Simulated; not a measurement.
# CH₆B₂O: trial inputs and their diagnosis

Aim: try 3 inputs for CH₆B₂O as typed, read how each ends, and find what has to change.

Method: the settings change from run to run; program: unnamed code, Gaussian basis.

## Step 1: The relaxed structure

The geometry comes from an earlier relaxation with PBE0-D4 in a triple-zeta def2 set; it is a stationary point, not always the lowest conformer.

SMILES `CBBO`, 10 atoms, charge 0, spin multiplicity 1.

Atoms are counted from 1 here; the program's logs count them from 0.

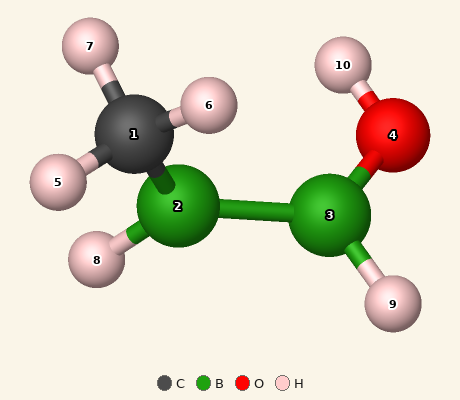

The geometry (carbon dark grey, boron green, oxygen red, hydrogen pink); atoms are numbered from 1 in the order of the file.

## Step 2: Attempt 1

File in.yaml:

```yaml
crystal:
  periodic: [false, false, false]
  atoms:
    - {symbol: C, position_ang: [-1.153958, 0.489237, -0.792666]}
    - {symbol: B, position_ang: [-0.171421, -0.587449, -0.235516]}
    - {symbol: B, position_ang: [0.800042, -0.386709, 1.121646]}
    - {symbol: O, position_ang: [2.062117, 0.114027, 1.192534]}
    - {symbol: H, position_ang: [-2.090024, 0.075107, -1.176809]}
    - {symbol: H, position_ang: [-1.365595, 1.336832, -0.138881]}
    - {symbol: H, position_ang: [-0.638871, 0.892222, -1.681652]}
    - {symbol: H, position_ang: [-0.137532, -1.639797, -0.824315]}
    - {symbol: H, position_ang: [0.350775, -0.722327, 2.193745]}
    - {symbol: H, position_ang: [2.427566, 0.377757, 0.344913]}
basis:
  gaussian: {orbitals: STO-3G, final_grid: {core_spheres: 1, valence_spheres: 1, degree: 3}}
hamiltonian: {xc: {name: wB97M-V}}
```

On the command line:

```
$ dft run in.yaml --threads 2 --pin off --events-out ev --progress --plain --max-ram 4352MiB
```

What it wrote (excerpt; [...] marks lines left out):

```text
Functional definition: wB97M-V
  name "wB97M-V"
  cite "Mardirossian & Head-Gordon, J. Chem. Phys. 144, 214110 (2016) doi:10.1063/1.4952647"
  cite "Becke, J. Chem. Phys. 107, 8554 (1997) doi:10.1063/1.475007"
  cite "Vydrov & Van Voorhis, J. Chem. Phys. 133, 244103 (2010) doi:10.1063/1.3521275"
  # Of w^i u^j: cxij and so on, Table III.
[...]
  gx(w, u) = 1 - cx + cx01*u + cx10*w
  gss(w, u) = css00 + css04*u^4 + css10*w + css20*w^2 + css43*w^4*u^3
  gos(w, u) = cos00 + cos10*w + (cos20 + cos21*u)*w^2 + (cos60 + cos61*u)*w^6
[...]
      + integral(e_c_pw_mod_opposite_spin*gos(b97_w_opposite, b97_u_opposite)) + vv10(b, c)
351 factors; integrals over basis functions are off by at most 9.5e-5 eV
142 factors; integrals over basis functions are off by at most 2.3e-6 eV
[...]
mean field -4456.53695215 eV, -163.7747122421 hartree, gradient 7.8e-5 eV, S^2 0.000000; 0 other end points of the search recorded, 0 dependent functions left out
reference -4456.53696334 eV, -163.7747126536 hartree; 15, 15 occupied and 11, 11 virtual orbitals, 351 factors
Total energy: -4456.53696334 eV, -163.7747126536 hartree
```

Wall time 3.1 s (2 threads of Arm Neoverse V2, shared host).

What is wrong: It ended without an error, which proves nothing about the input. The integration grid is far too coarse. Its energy carries the error of the grid. Fix: drop final_grid and take the default grid.

## Step 3: Attempt 2

File in.yaml:

```yaml
crystal:
  periodic: [false, false, false]
  atoms:
    - {symbol: C, position_ang: [-1.153958, 0.489237, -0.792666]}
    - {symbol: B, position_ang: [-0.171421, -0.587449, -0.235516]}
    - {symbol: B, position_ang: [0.800042, -0.386709, 1.121646]}
    - {symbol: O, position_ang: [2.062117, 0.114027, 1.192534]}
    - {symbol: H, position_ang: [-2.090024, 0.075107, -1.176809]}
    - {symbol: H, position_ang: [-1.365595, 1.336832, -0.138881]}
    - {symbol: H, position_ang: [-0.638871, 0.892222, -1.681652]}
    - {symbol: H, position_ang: [-0.137532, -1.639797, -0.824315]}
    - {symbol: H, position_ang: [0.350775, -0.722327, 2.193745]}
    - {symbol: H, position_ang: [2.427566, 0.377757, 0.344913]}
basis:
  gaussian: {orbitals: "6-311G**"}
hamiltonian: {xc: {name: RPBE}}
scf: {lower_state_search: light}
```

Same command.

What it wrote:

```text
Error: <dir> can't be read: No such file or directory (os error 2)
```

Wall time 0.05 s (2 threads of Arm Neoverse V2, shared host).

What is wrong: The run ended at the input check. It says: «<dir> can't be read: No such file or directory (os error 2)» The basis set isn't in the library under that name. Fix: name a listed orbital basis.

## Step 4: Attempt 3

File in.yaml:

```yaml
crystal:
  periodic: [false, false, false]
  atoms:
    - {symbol: C, position_ang: [-1.115529, 0.453848, -0.942130]}
    - {symbol: B, position_ang: [-0.174305, -0.711163, -0.200618]}
    - {symbol: B, position_ang: [0.871762, -0.590927, 1.036929]}
    - {symbol: O, position_ang: [1.921678, -0.002410, 1.193637]}
    - {symbol: H, position_ang: [-2.095978, 0.056695, -1.089019]}
    - {symbol: H, position_ang: [-1.329035, 1.324854, 0.023637]}
    - {symbol: H, position_ang: [-0.657128, 0.827641, -1.557741]}
    - {symbol: H, position_ang: [-0.045247, -1.490787, -0.763225]}
    - {symbol: H, position_ang: [0.339143, -0.740958, 2.224452]}
    - {symbol: H, position_ang: [2.404884, 0.124641, 0.192752]}
basis:
  gaussian: {orbitals: ANO-RCC-VTZP}
total_charge: 1
magnetization: {spin_polarized: true, initial_magnetization: 1}
hamiltonian: {xc: {name: B97M-V}, pseudopotentials: {relativity: scalar}}
relax: {f_tol: 0.001, max_steps: 3}
output: {forces: true}
```

Launched as before.

What it wrote:

```text
Functional definition: B97M-V
  name "B97M-V"
  cite "Mardirossian & Head-Gordon, J. Chem. Phys. 142, 074111 (2015) doi:10.1063/1.4907719"
  cite "Becke, J. Chem. Phys. 107, 8554 (1997) doi:10.1063/1.475007"
  cite "Vydrov & Van Voorhis, J. Chem. Phys. 133, 244103 (2010) doi:10.1063/1.3521275"
  # Of w^i u^j: cxij and so on, Table III.
  parameter cx00 = 1.000
  parameter cx01 = 1.308
  parameter cx02 = 1.901
  parameter cx10 = 0.416
  parameter cx11 = 3.070
  parameter css00 = 1.000
  parameter css02 = -1.855
  parameter css10 = -5.668
  parameter css32 = -20.497
  parameter css42 = -20.364
  parameter cos00 = 1.000
  parameter cos01 = 1.573
  parameter cos03 = -6.298
  parameter cos10 = 2.535
  parameter cos32 = -6.427
  parameter b = 6.0
  parameter c = 0.01
  gx(w, u) = cx00 + cx01*u + cx02*u^2 + (cx10 + cx11*u)*w
  gss(w, u) = css00 + css02*u^2 + css10*w + (css32*w^3 + css42*w^4)*u^2
  gos(w, u) = cos00 + cos01*u + cos03*u^3 + cos10*w + cos32*w^3*u^2
  exchange = spin_sum(e_x_unif_s*gx(b97_w, b97_u_x))
  correlation = spin_sum(e_c_pw_mod_same_spin*gss(b97_w, b97_u_same))
      + integral(e_c_pw_mod_opposite_spin*gos(b97_w_opposite, b97_u_opposite)) + vv10(b, c)
1321 factors; their error is unknown
mean field evaluation 1: about -4506.4558 eV, gradient 6.8e1 eV
mean field evaluation 2: about -4460.7876 eV, gradient 1.1e2 eV
mean field evaluation 4: about -4524.3190 eV, gradient 1.2e1 eV
mean field evaluation 8: about -4525.0397 eV, gradient 2.4e-1 eV
mean field evaluation 16: about -4525.0130 eV, gradient 8.4e-4 eV
mean field -4525.01302023 eV, -166.2911613295 hartree, gradient 6.0e-5 eV, S^2 0.753256; 1 other end points of the search recorded, 0 dependent functions left out
the calculation of the forces begins
reference -4525.01308914 eV, -166.2911638619 hartree; 15, 14 occupied and 189, 190 virtual orbitals, 1321 factors
relax step   1: F+E_penalty+E_count = -4525.01302023 eV  Δ(F+E_penalty+E_count) = +0.000e0 eV  max|allowed force component| = 1.747e1 eV/Å  Δτ_max = 0.0000 Å  (50 SCF iters, accepted)
these checks for a lower state are left out or cut short: starts, cluster_reference, orbital_swaps, neighbouring_geometries, increment
1321 factors; their error is unknown
mean field evaluation 32: about -4529.2310 eV, gradient 1.8e-5 eV
mean field -4529.23099490 eV, -166.4461690397 hartree, gradient 2.0e-5 eV, S^2 0.752372; 0 other end points of the search recorded, 0 dependent functions left out
the calculation of the forces begins
reference -4529.23106312 eV, -166.4461715466 hartree; 15, 14 occupied and 189, 190 virtual orbitals, 1321 factors
relax step   2: F+E_penalty+E_count = -4529.23099490 eV  Δ(F+E_penalty+E_count) = -4.218e0 eV  max|allowed force component| = 4.765e0 eV/Å  Δτ_max = 0.1935 Å  (46 SCF iters, accepted)
these checks for a lower state are left out or cut short: starts, cluster_reference, orbital_swaps, neighbouring_geometries, increment
1321 factors; their error is unknown
mean field -4529.87241569 eV, -166.4697408188 hartree, gradient 9.9e-6 eV, S^2 0.752147; 0 other end points of the search recorded, 0 dependent functions left out
the calculation of the forces begins
reference -4529.87248480 eV, -166.4697433584 hartree; 15, 14 occupied and 189, 190 virtual orbitals, 1321 factors
relax step   3: F+E_penalty+E_count = -4529.87241569 eV  Δ(F+E_penalty+E_count) = -6.414e-1 eV  max|allowed force component| = 2.718e0 eV/Å  Δτ_max = 0.1993 Å  (42 SCF iters, accepted)
Error: geometry relaxation did not converge after 3 steps: max|allowed force component| = 2.72e0 eV/Å (threshold 1.0e-3). Raise `relax.max_steps` over both its present limit and 3, loosen `relax.f_tol`, or start from a geometry closer to equilibrium. Where this run's directory can be resumed (`checkpoint.write`), a resume goes on for up to `relax.max_steps` more
```

Run time: 84 s. Hardware: 2 threads of Arm Neoverse V2, shared host; peak memory 0.53 GiB.

**Diagnosis.** The run did not converge. The relaxation is allowed too few steps for its threshold. The start was also shaken off the relaxed geometry, so there is far to go. It also asks for charge 1 and multiplicity 2, another species or state than the molecule above. Cure: raise relax.max_steps, and set charge and spin to those of the species named.

## Step 5: How the tries ended

| attempt | level | ended | cause | time |
| --- | --- | --- | --- | --- |
| 1 | wB97M-V/STO-3G | converged | the integration grid is far too coarse | 3.1 s |
| 2 | RPBE/6-311G** | refused | the basis set isn't in the library under that name | 0.05 s |
| 3 | B97M-V/ANO-RCC-VTZP | not converged | the relaxation is allowed too few steps for its threshold | 84 s |

**Reading.** 1 converged, 1 refused, 1 not converged. A refusal costs next to no computing time. The dangerous case is the input that converges on a wrong geometry, charge, spin, basis or grid: often only a look at the input shows it.
